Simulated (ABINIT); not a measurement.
# Band structure of MgO

MgO in the hexagonal space group P6₃mc, a = 3.308 Å and c = 4.983 Å. The plot shows bands computed with PBEsol in ABINIT (a plane-wave cutoff of 1034 eV). Dots are the computed points. Zero is the top of the valence band.

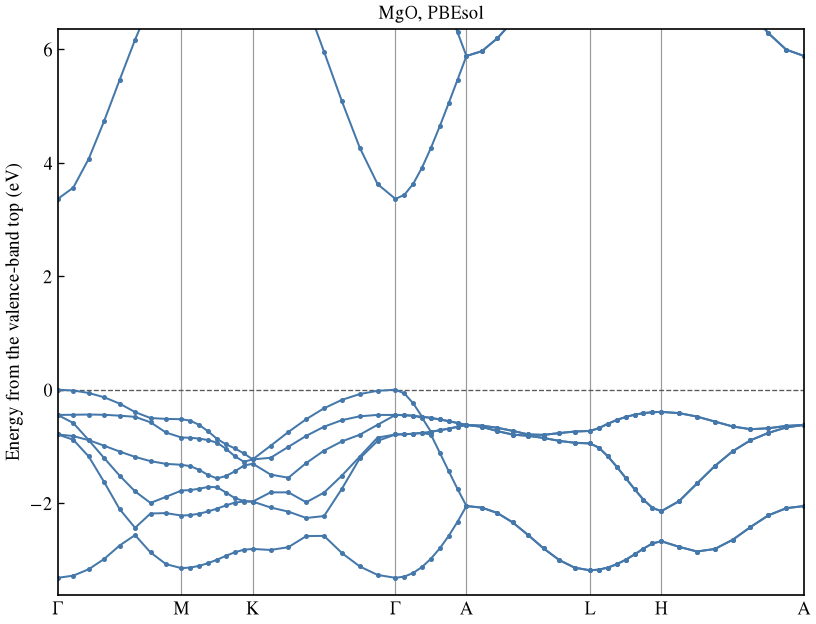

**Where on the path does the valence band peak?** At Γ.

**Where is the bottom of the conduction band?** At Γ.

**Is the gap on this path direct, and how large is it?** Direct, 3.36 eV.

Gaps from PBEsol tend to fall short of measured ones, often by a third or more. This is not the usual form of MgO, which has the space group Fm3̄m.

Measured cost of this study's runs, whether or not they are used above (ABINIT, PBEsol, MgO, 4 atoms, cutoff 38 Ha), all on 4 MPI ranks of Arm Neoverse V2, shared host:

| run | k-mesh | wall time |
| --- | --- | --- |
| SCF | 6×6×4 | 17 s |
| bands | – | 20 s |

Each time is that of one step. Some steps read the files of earlier runs, which need not all be listed here.
